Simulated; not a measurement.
# Sn (Fd-3m, 2 atoms in the cell): modes against uniaxial strain along [110]

Aim: how do the optical modes of Sn (Fd-3m, 2 atoms in the cell) shift and split under this strain?

Method: DFT r2SCAN, scalar-relativistic, plane waves, PAW; PAW set soft_1.

The database entry behind the starting cell differs from later determinations by our own check (about 0.3 % short, nanocrystals), so it need not match the best structure at ambient conditions.

### 1. Set-up

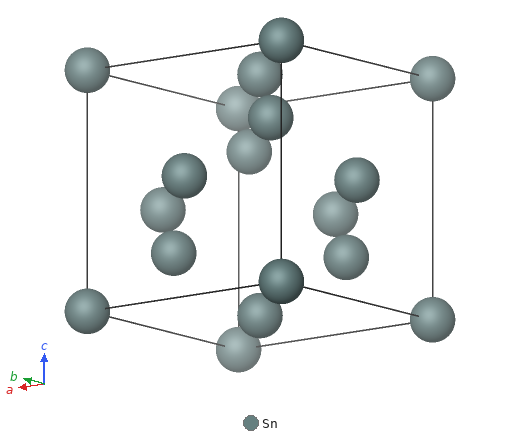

The cell as given, from a free direction (tin teal). This picture shows the conventional cell, with its axes. Some periodic images of atoms are drawn too.

### 2. Relaxation

The cell and atoms are relaxed, since residual forces and stress would shift the frequencies.

The input, input.yaml:

```yaml
crystal:
  lattice:
    - [0.0, 3.2333428, 3.2333428]
    - [3.2333428, 0.0, 3.2333428]
    - [3.2333428, 3.2333428, 0.0]
  atoms:
    - { symbol: Sn, position: [0.5, 0.5, 0.5] }
    - { symbol: Sn, position: [0.75, 0.75, 0.75] }
kpoints:
  mp_grid: { grid: [12, 12, 12] }
hamiltonian:
  xc: r2scan
  pseudopotentials: { kind: paw, paw: { folder: soft_1 } }
scf:
  occupations: { method: gaussian, width: 0.1 }
output:
  forces: true
  stress: true
  eigenvalues: true
relax:
  adjacent_minimum: "off"
  f_tol: 0.005
  max_steps: 80
  cell: { stress_tol: 0.05 }
```

Command:

```console
$ dft run input.yaml --threads 4 --pin off --max-ram 10240MiB --backend cpu --events-out ev --progress --plain --runs-dir out
```

Numbers of over 12 decimals in the logs are rounded to 6 here.

Log:

```text
Engine: dft, x86_64-unknown-linux-gnu
Pseudopotentials: kind: paw
Pseudopotential: Sn, paw, valence charge 14, recommended cutoff 500 eV (meta_gga), soft_1/Sn.paw
Functional definition: r2SCAN
  parameter k0 = 0.174
  parameter k1 = 0.065
  parameter a1 = 4.9479
  exchange = r2scan_x(k0 = k0, k1 = k1, a1 = a1)
  correlation = r2scan_c
Crystal: 2 atoms, lattice volume = 67.606 Å³
Basis set: ecut = 500 eV, 1759 PW (Γ), exchange–correlation on 144×144×144 points (64 copies of the dense FFT grid, shifted against one another)
Bands: 18, of which v1, the nominal top of the filled ones, is band 14 counted from 1 (13 counted from 0)
Symmetry: 48 space group operations
Space group: Fd-3m (ITA 227), of the structure as read, at distance tolerance 4.1e-5 Å
k-points: 72 of 1728
Non-local potential: Sn, projectors of the file, l = 0: 2, l = 1: 2, l = 2: 2, l = 3: 1
PAW form: soft (Blöchl's): semilocal exchange-correlation on the pseudo side does not see the compensation charge
PAW frozen core: Sn, regenerated for the run's functional (the file was generated under x = pbe(κ = 0.804, μ = 0.219515), c = pbe(β = 0.066725))
PAW one-centre angular grid: Sn, 590 points (default); XC on 160 Gauss nodes
Initial density: superposition of atomic densities (chi_scale 0.1, normalization cell)
Initial wavefunctions: pseudopotential atomic-orbital guess
Functional: x = r2scan, c = r2scan; τ floored in thin density (d = 2e-4 eV/Å³)
iter 1 solved again at ethr=1.20e-3 eV; its pass at ethr=3.10e-3 eV (dr2=3.35e-1 eV) is discarded
SCF iter   1: F=—  HF=-12077.314119 eV  |F-HF|=—  |Δ(HF+E_count)|=         —  Δρ=2.26e-2  dr2=3.37e-1  dr2_τ=4.93e-3  ethr=1.20e-3  ⟨swp⟩=1.0  Hψ=8937  notcnv=0
preconditioner: auto → Kerker (q_TF=auto, 2.356 Å⁻¹)  [metal: Δε(μ)=0.098 eV  Ē_g=20.987 eV  σ=0.100 eV  W_gap=0.44  n_scr=14 (ndim 8)  ℏωp=23.9 eV  f_vac=0.004  D(μ)=0.05/eV (n_scr^D=0)]
SCF iter   2: F=—  HF=-12077.363516 eV  |F-HF|=—  |Δ(HF+E_count)|=   4.94e-2  Δρ=1.55e-2  dr2=1.74e-1  dr2_τ=1.17e-3  ethr=1.20e-3  ⟨swp⟩=2.0  Hψ=1526  notcnv=0
preconditioner: auto → none  [insulator: Δε(μ)=0.140 eV  Ē_g=21.058 eV  σ=0.100 eV  W_gap=0.58  n_scr=14 (ndim 8)  ℏωp=23.9 eV  f_vac=0.008  D(μ)=0.04/eV (n_scr^D=0)  ε∞_Penn≈2.3]
SCF iter   3: F=—  HF=-12077.387297 eV  |F-HF|=—  |Δ(HF+E_count)|=   2.38e-2  Δρ=2.39e-3  dr2=4.35e-3  dr2_τ=5.78e-5  ethr=6.21e-4  ⟨swp⟩=2.8  Hψ=1844  notcnv=0
SCF iter   4: F=—  HF=-12077.387910 eV  |F-HF|=—  |Δ(HF+E_count)|=   6.13e-4  Δρ=5.19e-4  dr2=2.00e-4  dr2_τ=3.54e-6  ethr=1.55e-5  ⟨swp⟩=2.0  Hψ=2050  notcnv=0
SCF iter   5: F=—  HF=-12077.387995 eV  |F-HF|=—  |Δ(HF+E_count)|=   8.48e-5  Δρ=9.82e-5  dr2=4.94e-6  dr2_τ=1.59e-7  ethr=7.13e-7  ⟨swp⟩=2.0  Hψ=2306  notcnv=0
SCF iter   6: F=—  HF=-12077.387997 eV  |F-HF|=—  |Δ(HF+E_count)|=   1.89e-6  Δρ=1.61e-5  dr2=8.77e-8  dr2_τ=1.35e-9  ethr=3.57e-10  ⟨swp⟩=5.9  Hψ=7157  notcnv=0
SCF iter   7: F=-12077.387997 eV  HF=-12077.387997 eV  |F-HF|=1.93e-9  |Δ(HF+E_count)|=   1.05e-7  Δρ=2.33e-6  dr2=1.84e-9  dr2_τ=3.99e-11  ethr=3.13e-10  ⟨swp⟩=3.0  Hψ=4458  notcnv=0
SCF 1 converged in 7 iterations: F = -12077.387997 eV  dr2 = 1.84e-9
  greatest PAW one-centre occupation: 0.989 electrons in one spin orbital (limit 2), on the Sn atom at site 1 (counted from 0), in its partial waves of l = 2
relax step   1: F+E_penalty+E_count = -12077.38799701 eV  Δ(F+E_penalty+E_count) = +0.000e0 eV  max|allowed force component| = 2.313e-18 eV/Å  Δτ_max = 0.0000 Å  P = +2.242 GPa  Ω = 67.606 Å³  (7 SCF iters, dr2 threshold 1.00e-7 eV, accepted)
Crystal: 2 atoms, lattice volume = 73.119 Å³
Basis set: ecut = 500 eV, 1837 PW (Γ), exchange–correlation on 144×144×144 points (64 copies of the dense FFT grid, shifted against one another)
Initial density: handed on by an earlier stage of this run
Initial wavefunctions: those handed on with the density
iter 1 solved again at ethr=1.28e-5 eV; its pass at ethr=3.10e-3 eV (dr2=3.58e-3 eV) is discarded
SCF iter   1: F=—  HF=-12077.292847 eV  |F-HF|=—  |Δ(HF+E_count)|=         —  Δρ=1.59e-3  dr2=3.48e-3  dr2_τ=2.39e-2  ethr=1.28e-5  ⟨swp⟩=2.9  Hψ=9365  notcnv=0
preconditioner: auto → Kerker (q_TF=auto, 2.325 Å⁻¹)  [metal: Δε(μ)=0.129 eV  Ē_g=20.707 eV  σ=0.100 eV  W_gap=0.49  n_scr=14 (ndim 8)  ℏωp=23.0 eV  f_vac=0.128  D(μ)=0.09/eV (n_scr^D=0)]
SCF iter   2: F=—  HF=-12077.399761 eV  |F-HF|=—  |Δ(HF+E_count)|=   1.07e-1  Δρ=1.65e-3  dr2=2.85e-3  dr2_τ=8.34e-6  ethr=1.24e-5  ⟨swp⟩=2.6  Hψ=2635  notcnv=0
preconditioner: auto → none  [insulator: Δε(μ)=0.128 eV  Ē_g=20.699 eV  σ=0.100 eV  W_gap=0.57  n_scr=14 (ndim 8)  ℏωp=23.0 eV  f_vac=0.123  D(μ)=0.13/eV (n_scr^D=0)  ε∞_Penn≈2.2]
SCF iter   3: F=—  HF=-12077.400080 eV  |F-HF|=—  |Δ(HF+E_count)|=   3.20e-4  Δρ=7.33e-4  dr2=6.59e-4  dr2_τ=9.06e-6  ethr=1.02e-5  ⟨swp⟩=1.0  Hψ=1296  notcnv=0
SCF iter   4: F=—  HF=-12077.400214 eV  |F-HF|=—  |Δ(HF+E_count)|=   1.33e-4  Δρ=3.43e-4  dr2=5.89e-5  dr2_τ=8.61e-7  ethr=2.36e-6  ⟨swp⟩=2.0  Hψ=1586  notcnv=0
SCF iter   5: F=—  HF=-12077.400240 eV  |F-HF|=—  |Δ(HF+E_count)|=   2.65e-5  Δρ=2.52e-4  dr2=2.90e-5  dr2_τ=3.01e-7  ethr=2.10e-7  ⟨swp⟩=1.0  Hψ=1296  notcnv=0
SCF iter   6: F=—  HF=-12077.400253 eV  |F-HF|=—  |Δ(HF+E_count)|=   1.27e-5  Δρ=1.38e-4  dr2=8.87e-6  dr2_τ=1.08e-7  ethr=1.03e-7  ⟨swp⟩=1.0  Hψ=1296  notcnv=0
SCF iter   7: F=—  HF=-12077.400258 eV  |F-HF|=—  |Δ(HF+E_count)|=   5.44e-6  Δρ=6.61e-5  dr2=1.99e-6  dr2_τ=2.64e-8  ethr=3.17e-8  ⟨swp⟩=1.7  Hψ=1507  notcnv=0
SCF iter   8: F=-12077.400260 eV  HF=-12077.400260 eV  |F-HF|=2.05e-8  |Δ(HF+E_count)|=   1.64e-6  Δρ=7.36e-6  dr2=2.30e-8  dr2_τ=3.08e-10  ethr=7.14e-10  ⟨swp⟩=3.8  Hψ=5279  notcnv=0
SCF 2 converged in 8 iterations: F = -12077.400260 eV  dr2 = 2.30e-8
relax step   2: F+E_penalty+E_count = -12077.40025991 eV  Δ(F+E_penalty+E_count) = -1.226e-2 eV  max|allowed force component| = 6.072e-17 eV/Å  Δτ_max = 0.0000 Å  P = -1.252 GPa  Ω = 73.119 Å³  energy of the carried Pulay correction = -1.459e-4 eV  (8 SCF iters, dr2 threshold 2.00e-7 eV, accepted)
Crystal: 2 atoms, lattice volume = 71.043 Å³
Basis set: ecut = 500 eV, 1807 PW (Γ), exchange–correlation on 144×144×144 points (64 copies of the dense FFT grid, shifted against one another)
iter 1 solved again at ethr=1.57e-6 eV; its pass at ethr=3.10e-3 eV (dr2=4.38e-4 eV) is discarded
SCF iter   1: F=—  HF=-12077.397677 eV  |F-HF|=—  |Δ(HF+E_count)|=         —  Δρ=5.68e-4  dr2=4.25e-4  dr2_τ=3.02e-3  ethr=1.57e-6  ⟨swp⟩=2.6  Hψ=8690  notcnv=0
preconditioner: auto → none  [insulator: Δε(μ)=0.141 eV  Ē_g=20.822 eV  σ=0.100 eV  W_gap=0.56  n_scr=14 (ndim 8)  ℏωp=23.3 eV  f_vac=0.095  D(μ)=0.10/eV (n_scr^D=0)  ε∞_Penn≈2.3]
SCF iter   2: F=—  HF=-12077.409362 eV  |F-HF|=—  |Δ(HF+E_count)|=   1.17e-2  Δρ=4.80e-4  dr2=1.59e-4  dr2_τ=8.03e-7  ethr=1.52e-6  ⟨swp⟩=2.2  Hψ=2344  notcnv=0
SCF iter   3: F=—  HF=-12077.409434 eV  |F-HF|=—  |Δ(HF+E_count)|=   7.17e-5  Δρ=1.23e-4  dr2=1.15e-5  dr2_τ=7.16e-7  ethr=5.69e-7  ⟨swp⟩=2.0  Hψ=2306  notcnv=0
SCF iter   4: F=—  HF=-12077.409430 eV  |F-HF|=—  |Δ(HF+E_count)|=   3.59e-6  Δρ=4.35e-5  dr2=8.84e-7  dr2_τ=3.93e-8  ethr=4.09e-8  ⟨swp⟩=2.0  Hψ=2306  notcnv=0
SCF iter   5: F=-12077.409431 eV  HF=-12077.409431 eV  |F-HF|=3.19e-8  |Δ(HF+E_count)|=   3.87e-7  Δρ=1.30e-5  dr2=8.21e-8  dr2_τ=1.37e-9  ethr=7.14e-10  ⟨swp⟩=6.9  Hψ=6493  notcnv=0
SCF 3 converged in 5 iterations: F = -12077.409431 eV  dr2 = 8.21e-8
relax step   3: F+E_penalty+E_count = -12077.40943084 eV  Δ(F+E_penalty+E_count) = -9.171e-3 eV  max|allowed force component| = 4.626e-17 eV/Å  Δτ_max = 0.0000 Å  P = -0.122 GPa  Ω = 71.043 Å³  energy of the carried Pulay correction = -9.233e-5 eV  (5 SCF iters, dr2 threshold 2.00e-7 eV, accepted)
[...]
relax step   4: F+E_penalty+E_count = -12077.40951348 eV  Δ(F+E_penalty+E_count) = -8.265e-5 eV  max|allowed force component| = 2.949e-17 eV/Å  Δτ_max = 0.0000 Å  P = -0.002 GPa  Ω = 70.843 Å³  energy of the carried Pulay correction = -8.708e-5 eV  (4 SCF iters, dr2 threshold 3.71e-8 eV, accepted)
Initial wavefunctions: pseudopotential atomic-orbital guess (no wavefunctions were taken with the density)
iter 1 solved again at ethr=2.01e-7 eV; its pass at ethr=3.10e-3 eV (dr2=5.64e-5 eV) is discarded
SCF iter   1: F=—  HF=-12077.409495 eV  |F-HF|=—  |Δ(HF+E_count)|=         —  Δρ=9.62e-5  dr2=1.29e-7  dr2_τ=2.14e-8  ethr=2.01e-7  ⟨swp⟩=3.7  Hψ=11118  notcnv=0
preconditioner: auto → Kerker (q_TF=auto, 2.337 Å⁻¹)  [metal: Δε(μ)=0.140 eV  Ē_g=20.826 eV  σ=0.100 eV  W_gap=0.50  n_scr=14 (ndim 8)  ℏωp=23.3 eV  f_vac=0.101  D(μ)=0.08/eV (n_scr^D=0)]
SCF iter   2: F=—  HF=-12077.409575 eV  |F-HF|=—  |Δ(HF+E_count)|=   8.01e-5  Δρ=4.87e-5  dr2=3.44e-8  dr2_τ=3.70e-7  ethr=4.59e-10  ⟨swp⟩=2.2  Hψ=1975  notcnv=0
SCF iter   3: F=—  HF=-12077.409593 eV  |F-HF|=—  |Δ(HF+E_count)|=   1.78e-5  Δρ=1.19e-6  dr2=7.14e-10  dr2_τ=3.30e-11  ethr=1.23e-10  ⟨swp⟩=2.7  Hψ=2315  notcnv=0
SCF iter   4: F=—  HF=-12077.409593 eV  |F-HF|=—  |Δ(HF+E_count)|=   2.36e-8  Δρ=4.67e-7  dr2=2.31e-10  dr2_τ=2.12e-12  ethr=2.55e-12  ⟨swp⟩=3.0  Hψ=2418  notcnv=0
SCF iter   5: F=—  HF=-12077.409593 eV  |F-HF|=—  |Δ(HF+E_count)|=   1.75e-9  Δρ=2.14e-7  dr2=4.07e-11  dr2_τ=2.55e-12  ethr=1.00e-12  ⟨swp⟩=2.0  Hψ=1588  notcnv=0
SCF iter   6: F=-12077.409593 eV  HF=-12077.409593 eV  |F-HF|=1.82e-12  |Δ(HF+E_count)|=  8.19e-11  Δρ=5.69e-8  dr2=3.82e-12  dr2_τ=1.16e-13  ethr=1.00e-12  ⟨swp⟩=6.4  Hψ=5240  notcnv=0
SCF 5 converged in 6 iterations: F = -12077.409593 eV  dr2 = 3.82e-12
relax step   5: F+E_penalty+E_count = -12077.40959257 eV  Δ(F+E_penalty+E_count) = -7.908e-5 eV  max|allowed force component| = 6.187e-17 eV/Å  Δτ_max = 0.0000 Å  P = -0.003 GPa  Ω = 70.843 Å³  stress off target by 2.73e-3 GPa  SCF on the basis re-selected at this cell (its energy is not comparable with the rows above)  (6 SCF iters)
basis re-selected at this cell: Δ(F+E_penalty+E_count) = -7.908e-5 eV, ΔP = -0.001 GPa vs the last step (what re-selecting the basis moved, of the pressure what is left beyond the Pulay correction that the steps carried, after the strain that the cell walked since its last selection, with what the two solves' SCF thresholds leave and, on support functions, any second-order correction that the steps lacked; it is no m [...]
SCF converged after 6 iterations
Free energy (F): -12077.409593 eV
Harris-Foulkes:  -12077.409593 eV  (|F-HF|=1.82e-12)
Internal energy: -12077.409197 eV  (E = F + TS)
E sigma→0 (E₀):  -12077.409395 eV
Entropy (-TS):   -0.000396 eV (-0.198 meV/atom)
Fermi energy:    7.363165 eV
--- Per-component energies (eV) ---
  E_band       = -276.118383
  E_kinetic    = 334.079003
  E_local      = -2662.680922  (includes V_loc(G=0)·N_el)
  E_nonlocal   = 289.082296
  E_hartree    = 1295.190824
  E_xc         = -229.224448
  E_vxc        = -168.557534  (∫ρ·V_xc dr)
  E_paw        = -8790.671153  (= ΣΔE_a)
  E_vpaw       = -669.502703  (= ΣTr[D̂ρ^β])
  E_aug_tail   = 0.000194  (compensation charges beyond the density's cutoff)
  E_vtau       = 11.079524  (kinetic-family band-sum trace: ∫τ·v_τ [+ j·A + Jᵃ·Aᵃ] dr)
  E_ewald      = -2314.655635
  E_core_change = 1.470642  (= ΣΔE_core)
  E_smearing   = -0.000396  (= −TS)
  E_closure    = 0.000000  (closes the sum)
  Σ components = -12077.409593   (vs F -12077.409593, Δ=0.00e0)
--- Forces (eV/Å), atoms counted from 1 ---
  atom   1  Sn     0.00000000     0.00000000    -0.00000000
  atom   2  Sn     0.00000000    -0.00000000     0.00000000
  max |Σ_I F_I| component: 9.25e-17 eV/Å
--- Stress (GPa, compression-positive) ---
       -0.002733       0.000000      -0.000000
       -0.000000      -0.002733       0.000000
        0.000000       0.000000      -0.002733
  P = ⅓ Tr σ = -0.0027 GPa (-0.027 kbar)
--- Band table (eV; the first three rows and the last of 72) ---
  k-point 0: bands = [... 10 lower, -3.5213, 6.7418, 7.3679, 7.3679, 7.3679, 9.5811, 9.5811, 9.5811]
  k-point 1: bands = [... 10 lower, -3.4527, 5.7687, 7.2275, 7.2275, 7.8905, 9.7631, 9.7631, 9.8898]
  k-point 2: bands = [... 10 lower, -3.2500, 4.4651, 6.9244, 6.9244, 7.9649, 10.1543, 10.1543, 10.8207]
  k-point 71: bands = [... 10 lower, -0.3123, -0.3123, 4.2533, 4.2533, 10.9079, 10.9079, 11.5721, 11.5721]
--- Relaxed structure (4 steps of the walk, 4 accepted, 1 SCFs on fresh bases) ---
  F+E_penalty+E_count = -12077.40959257 eV   max|allowed force component| = 6.187e-17 eV/Å   (the final SCF, on the basis selected at the relaxed cell)
  cell:  # Å, volume = 70.8429 Å³
    - [0, 3.284144, 3.284144]
    - [3.284144, 0, 3.284144]
    - [3.284144, 3.284144, 0]
  atoms:
    - { symbol: Sn, position: [0.500000, 0.500000, 0.500000] }
    - { symbol: Sn, position: [0.750000, 0.750000, 0.750000] }
```

The job ended after 11 s (4 threads of AMD EPYC 7B13 (Zen 3), shared host; peak memory 0.7 GiB).

The steps of the relaxation:

| step | energy less that of the first step (eV) | largest force component (eV/Å) | pressure (GPa) | volume (Å³) |
| --- | --- | --- | --- | --- |
| 1 | 0.0000 | 0.0000 | 2.24 | 67.61 |
| 2 | -0.0123 | 0.0000 | -1.25 | 73.12 |
| 3 | -0.0214 | 0.0000 | -0.12 | 71.04 |
| 4 | -0.0215 | 0.0000 | 0.00 | 70.84 |
| 5* | -0.0216 | 0.0000 | 0.00 | 70.84 |

Relaxation steps marked * repeat the geometry before them on a plane-wave basis chosen anew for their cell, so energy and pressure can jump there.

Forces are held to the 48 operations that the run works with; a distortion that breaks them can't arise in this run.

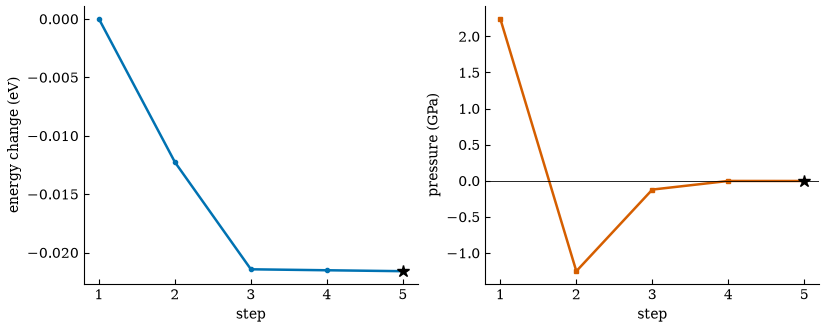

Energy and pressure along the relaxation. Stars mark steps on a basis chosen anew.

| conventional cell, symmetrised | before | after | change |
| --- | --- | --- | --- |
| a (Å) | 6.467 | 6.568 | +1.6 % |
| b (Å) | 6.467 | 6.568 | +1.6 % |
| c (Å) | 6.467 | 6.568 | +1.6 % |
| volume (Å³/atom) | 33.80 | 35.42 | +4.8 % |

Final coordinates:

```
Sn
1.0
     0.00000    3.28414    3.28414
     3.28414    0.00000    3.28414
     3.28414    3.28414    0.00000
Sn
2
Direct
  0.50000 0.50000 0.50000
  0.75000 0.75000 0.75000
```

This step gave:

```
pressure          : -0.002733 GPa
volume per atom   : 35.42 Å³
gap on the k-mesh : 0 eV
```

In this step the volume went from 33.80 to 35.42 Å³/atom.

### 3. Tight relaxation

At this level the gap closes at Γ, and partly filled states there would soften the modes. So, after a tight relaxation on a Γ-centred mesh that is not shown, the volume is relaxed again on 12×12×12 points shifted off Γ, the mesh of all runs that follow.

input.yaml, the sections that differ from step 2:

```yaml
crystal:
  lattice:
    - [0.0, 3.2837473525, 3.2837473525]
    - [3.2837473525, 0.0, 3.2837473525]
    - [3.2837473525, 3.2837473525, 0.0]
  atoms:
    - { symbol: Sn, position: [0.5, 0.5, 0.5] }
    - { symbol: Sn, position: [0.75, 0.75, 0.75] }
kpoints:
  mp_grid: { grid: [12, 12, 12], shift: [0.5, 0.5, 0.5] }
scf:
  occupations: { method: gaussian, width: 0.015 }
relax:
  adjacent_minimum: "off"
  f_tol: 0.001
  max_steps: 60
  cell: { stress_tol: 0.01, fix: [shape] }
# hamiltonian, output: as in step 2
```

Log:

```text
[...]
k-point 181: bands = [... 10 lower, -1.8206, 0.9141, 5.5281, 6.0639, 8.0447, 10.6304, 10.9203, 13.5768]
--- Relaxed structure (3 steps of the walk, 2 accepted, 1 SCFs on fresh bases) ---
[...]
cell:  # Å, volume = 70.8293 Å³
    - [0, 3.283934, 3.283934]
    - [3.283934, 0, 3.283934]
    - [3.283934, 3.283934, 0]
  atoms:
    - { symbol: Sn, position: [0.499964, 0.499964, 0.499964] }
    - { symbol: Sn, position: [0.750036, 0.750036, 0.750036] }
[key lines of the parts left out:]
SCF converged after 6 iterations
Free energy (F): -12077.410446 eV
Fermi energy:    7.385896 eV
P = ⅓ Tr σ = 0.0008 GPa (0.008 kbar)
```

Wall time 21 s (4 threads); peak memory 0.82 GiB; 82 s of CPU time.

Little changed from the start: no atom moved by 0.005 Å and no cell edge by 0.1 %.

Numbers from this step:

```yaml
pressure: 7.81e-4 GPa
volume_per_atom: 35.41 Å³
gap_on_the_k_mesh: 0.1084 eV
```

The largest force component left is 0.036 meV/Å and the pressure is 0.001 GPa, within the tolerances set. The cell now holds 35.41 Å³/atom.

(Continued in part 2 of 2.)

[Logs are printed without paths, hosts, clocks, repeated set-up lines and the standing remarks that a program may print on its own settings, such as how far it seeks lower states.]

[Hosts, paths, dates, database ids (printed as entryN), source tags and the programs' standing remarks are cut or masked in the printed files.]
